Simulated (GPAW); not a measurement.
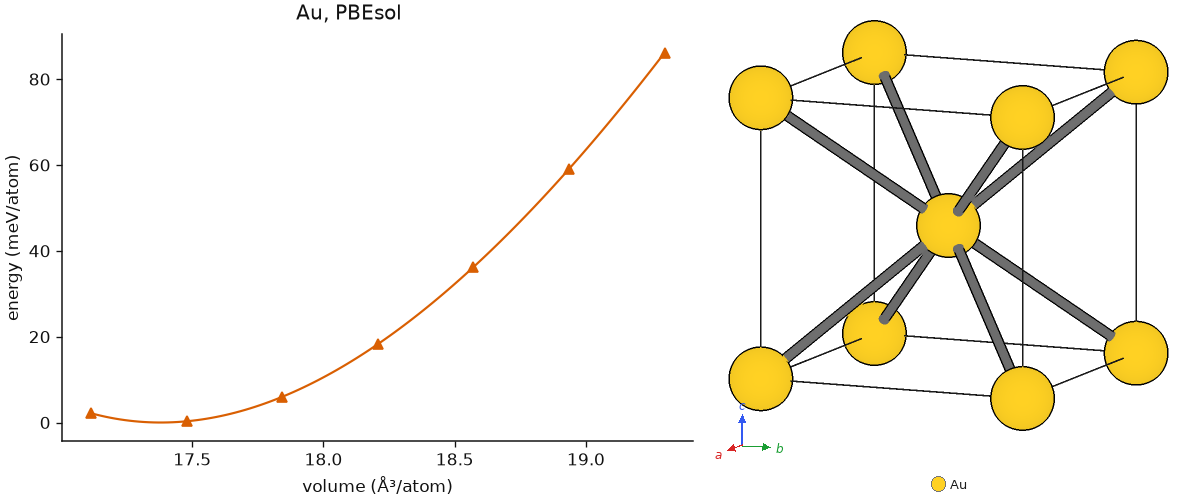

The picture above shows the energy against volume for Au, space group Im-3m (No. 229). The conventional cell is drawn beside the plot.

Cell as given: a = 2.870 Å, b = 2.870 Å, c = 2.870 Å, α = 109.47°, β = 109.47°, γ = 109.47°; 1 atom.

How it was computed, with GPAW 26.7.0: PAW DFT in plane waves, on a grid or in atomic orbitals, no spin polarisation; energies at scaled volumes of the given cell, shape and fractions fixed, counted from the fit's minimum, third-order Birch-Murnaghan fit. Level: PBEsol.

k mesh 11×11×11; occupations Fermi–Dirac; smearing width 0.05 eV; potentials PAW data sets made by gpaw setup for the functional; wave cutoff 600 eV; program settings basis pw.

Give the fitted equation-of-state parameters.

A third-order Birch–Murnaghan fit gives V0 = 17.38 Å³/atom, B0 = 165 GPa and B′ = 5.8.

Caveats: spin-orbit coupling left out, heavy elements.

Timing: the PBEsol equation of state behind this needed 63 s of wall time on one thread of Arm Neoverse V2. The host was shared with other jobs.
